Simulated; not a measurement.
# Atoms in Li₂MoO₄

Li₂MoO₄ (space group R3̄, No. 148), a = 14.330 Å and c = 9.551 Å. This is the relaxed structure, by PBEsol.

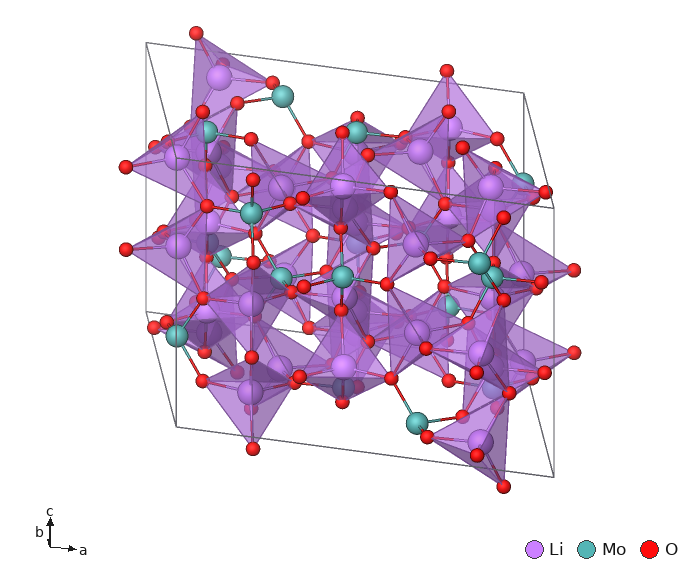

The Li atoms sit inside the shaded polyhedra. The frame is the conventional cell. Atoms beyond the cell are drawn where they complete the neighbours of those inside.

Each Li has four O neighbours, 1.93–1.99 Å away, at the corners of a distorted tetrahedron. Around each Mo lie four O, at the corners of a tetrahedron, 1.77 Å away. The LiO₄ tetrahedra share corners with one another. No two MoO₄ tetrahedra have an atom in common. Each O is bound to two Li and one Mo. The bonds link all atoms into one three-dimensional net.

The conventional cell holds 18 formula units in 1698.6 Å³, which makes a density of 3.06 g/cm³. The run says nothing on whether this crystal structure is the stable one.

The run (cell relaxation, PBEsol, Li2MoO4, 42 atoms, k-mesh 4×4×4, cutoff 420 eV) took 3.8 min on 4 threads of Arm Neoverse V1, shared host.
